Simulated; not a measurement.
## CuPd: 5 runs along one coordinate

System: CuPd (R-3m, 2 atoms in the cell).
Method: Kohn-Sham DFT of a periodic cell, PBEsol, all-electron LAPW, scalar-relativistic, no spin polarisation.

The 5 runs differ only in the geometry, by a strain of the cell at fixed fractional positions. Against run 3, the strain is εxx = η and εyy = η. The structure derives from a Materials Project entry.

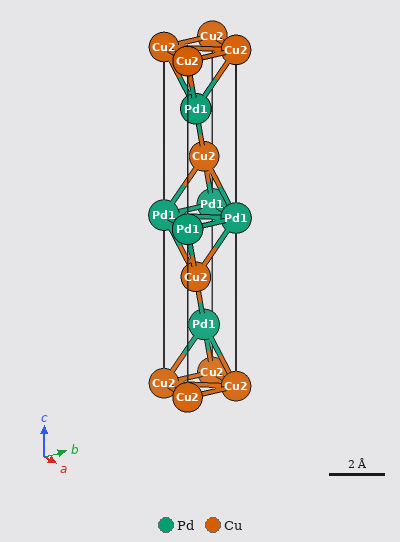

Figure 1. The structure of run 3 (ball-and-stick view of the cell 3 times as large as that of the calculation, set on its symmetry axes, seen slightly off an axis; atoms are numbered from 1 in the order of the input).

### Input of run 3
```yaml
crystal:
  lattice:
    - [1.3545766024, 0.782065166, 4.2189548006]
    - [-1.3545766024, 0.782065166, 4.2189548006]
    - [0.0, -1.5641303321, 4.2189548006]
  atoms:
    - { symbol: Pd, position: [0.5, 0.5, 0.5] }
    - { symbol: Cu, position: [0.0, 0.0, 0.0] }
kpoints:
  mp_grid: { grid: [11, 11, 11] }
scf:
  occupations: { method: fermi_dirac, width: 0.05 }
hamiltonian:
  xc: pbesol
  pseudopotentials: { kind: all_electron, lapw: { basis_error: 0.001 } }
output:
  forces: true
  stress: true
  eigenvalues: true
```

Command:
```bash
dft run input.yaml --threads 1 --pin off --max-ram 3072MiB --backend cpu --events-out ev --progress --plain --runs-dir out
```

Lattice vectors (Å) and fractional positions of run 3:
```
   1.354577    0.782065    4.218955
  -1.354577    0.782065    4.218955
   0.000000   -1.564130    4.218955
Pd  0.500000  0.500000  0.500000
Cu  0.000000  0.000000  0.000000
```

Run 4 differs from it as follows:
```diff
-    - [1.3545766024, 0.782065166, 4.2189548006]
-    - [-1.3545766024, 0.782065166, 4.2189548006]
-    - [0.0, -1.5641303321, 4.2189548006]
+    - [1.3816681344, 0.7977064693, 4.2189548006]
+    - [-1.3816681344, 0.7977064693, 4.2189548006]
+    - [0.0, -1.5954129387, 4.2189548006]
```

### Results, with one run withheld

| run | strain parameter η (%) | free energy per atom, from the lowest run given (meV) | pressure (GPa) |
| --- | --- | --- | --- |
| 1 | −4.0000 | 31.39 | 12.91 |
| 2 | −2.0000 | 0.00 | 3.36 |
| 3 | 0.0000 | 0.99 | −4.03 |
| 4 | 2.0000 | ? | ? |
| 5 | 4.0000 | 73.48 | −14.07 |

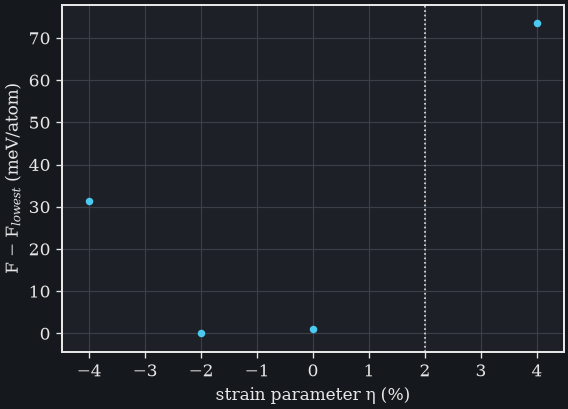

Figure 2. Free energy per atom of the runs given; the dotted line marks run 4.

What should run 4 give?

A quadratic polynomial in the coordinate, fitted to the 4 runs given, misses them by at most 1.94 meV per atom. With x = η + 0.5000, it reads F = −2.331 + 2.0913 x + 3.291 x² (meV per atom). At run 4 it gives 23.47 meV per atom, and the run itself gives 27.32. The fit has its minimum at η = −0.8177 %. So low a polynomial doesn't follow these energies more closely.

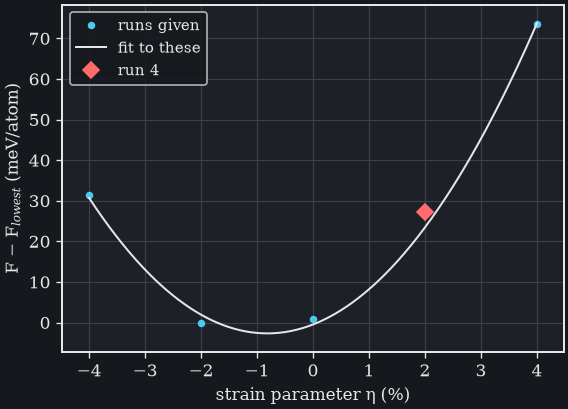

Figure 3. The fit and the withheld run.

### Output, shortened to warnings, some set-up lines, iterations and results (run 4)
```
Basis set: ecut = 281.7525929581953 eV, 299 PW (Γ), FFT grids on a1−a3, a2−a3, a3, exchange–correlation at level 2
Symmetry: 12 space group operations
k-points: 146 of 1331
Initial density: superposition of atomic densities (chi_scale 0.1, normalization cell, long waves kept (reshape's long-wave potential 0.00 eV rms))
[...]
SCF iter   1: F=—  HF=-182240.744971 eV  |F-HF|=—  |Δ(HF+E_count)|=         —  Δρ=7.09e-2  dr2=2.19e0  ethr=4.66e-3  ⟨swp⟩=2.0  Hψ=27766  notcnv=0
SCF iter   2: F=—  HF=-182239.732272 eV  |F-HF|=—  |Δ(HF+E_count)|=    1.01e0  Δρ=2.27e-2  dr2=2.67e-1  ethr=4.66e-3  ⟨swp⟩=2.4  Hψ=12203  notcnv=0
SCF iter   3: F=—  HF=-182238.541109 eV  |F-HF|=—  |Δ(HF+E_count)|=    1.19e0  Δρ=1.45e-2  dr2=7.32e-2  ethr=5.67e-4  ⟨swp⟩=2.8  Hψ=12988  notcnv=0
SCF iter   4: F=—  HF=-182238.528420 eV  |F-HF|=—  |Δ(HF+E_count)|=         —  Δρ=8.84e-3  dr2=5.64e-2  ethr=1.56e-4  ⟨swp⟩=2.0  Hψ=12099  notcnv=0
SCF iter   5: F=—  HF=-182238.513760 eV  |F-HF|=—  |Δ(HF+E_count)|=   1.47e-2  Δρ=4.27e-3  dr2=5.71e-3  ethr=1.20e-4  ⟨swp⟩=2.0  Hψ=11740  notcnv=0
SCF iter   6: F=—  HF=-182238.513207 eV  |F-HF|=—  |Δ(HF+E_count)|=   5.53e-4  Δρ=3.35e-3  dr2=8.82e-3  ethr=1.21e-5  ⟨swp⟩=2.0  Hψ=12066  notcnv=0
SCF iter   7: F=—  HF=-182238.511778 eV  |F-HF|=—  |Δ(HF+E_count)|=   1.43e-3  Δρ=1.52e-3  dr2=1.91e-3  ethr=1.21e-5  ⟨swp⟩=2.0  Hψ=11918  notcnv=0
SCF iter   8: F=—  HF=-182238.511413 eV  |F-HF|=—  |Δ(HF+E_count)|=   3.66e-4  Δρ=3.25e-4  dr2=9.10e-5  ethr=1.94e-7  ⟨swp⟩=2.0  Hψ=20626  notcnv=0
SCF iter   9: F=—  HF=-182238.511395 eV  |F-HF|=—  |Δ(HF+E_count)|=   1.72e-5  Δρ=1.06e-4  dr2=1.16e-5  ethr=1.94e-7  ⟨swp⟩=2.0  Hψ=12066  notcnv=0
SCF iter  10: F=—  HF=-182238.511393 eV  |F-HF|=—  |Δ(HF+E_count)|=   2.42e-6  Δρ=3.12e-5  dr2=8.72e-7  ethr=2.46e-8  ⟨swp⟩=2.0  Hψ=12066  notcnv=0
SCF iter  11: F=-182238.511393 eV  HF=-182238.511393 eV  |F-HF|=7.64e-8  |Δ(HF+E_count)|=   2.21e-7  Δρ=8.55e-6  dr2=3.79e-8  ethr=1.86e-9  ⟨swp⟩=2.0  Hψ=12066  notcnv=0
SCF 1 converged in 11 iterations: F = -182238.511393 eV  dr2 = 3.79e-8
SCF converged after 11 iterations
Free energy (F): -182238.511393 eV
Harris-Foulkes:  -182238.511393 eV  (|F-HF|=7.64e-8)
Internal energy: -182238.504615 eV  (E = F + TS)
E sigma→0 (E₀):  -182238.508004 eV
Entropy (-TS):   -0.006778 eV (-3.389 meV/atom)
Fermi energy:    17.804981 eV
--- Per-component energies (eV) ---
  E_band       = -3560.006975
  E_kinetic    = 188977.339993
  E_xc         = -5658.348431
  E_electrostatic = -365557.496176  (all electrons and nuclei)
  E_smearing   = -0.006778  (= −TS)
  E_closure    = 0.000000  (closes the sum)
  E_atoms      = -182229.607671  (free atoms, spherical and without spin; not in F)
  Σ components = -182238.511393   (vs F -182238.511393, Δ=0.00e0)
  Basis errors (estimates in eV, not in F): energy 2.4e-4 per atom: plane waves 2.1e-4 (1.1e-4 summed), levels above the bands 1.1e-97, relativity 1.8e-8, radial functions 3.2e-5, core shells 1.2e-7; eigenvalues (radial functions only) 3.1e-6; not estimated: angular momenta, meshes, grids; target …
--- Forces (eV/Å), atoms counted from 1 ---
  atom   1  Pd     0.00000000     0.00000000    -0.00000000
  atom   2  Cu     0.00000000     0.00000000    -0.00000000
  max |Σ_I F_I| component: 5.78e-30 eV/Å
--- Stress (GPa, compression-positive) ---
      -10.850705      -0.000000      -0.000000
       -0.000000     -10.850705      -0.000000
       -0.000000      -0.000000      -7.488378
  P = ⅓ Tr σ = -9.7299 GPa (-97.299 kbar)
```

Cost: 5 timed runs behind this (PBEsol single point; inputs of 2 atoms) took 84 to 93 s of wall time each (median 88 s), on one thread of Intel Xeon at 2.5 GHz (Skylake/Cascade Lake). The hosts were shared, and the program was a development build.
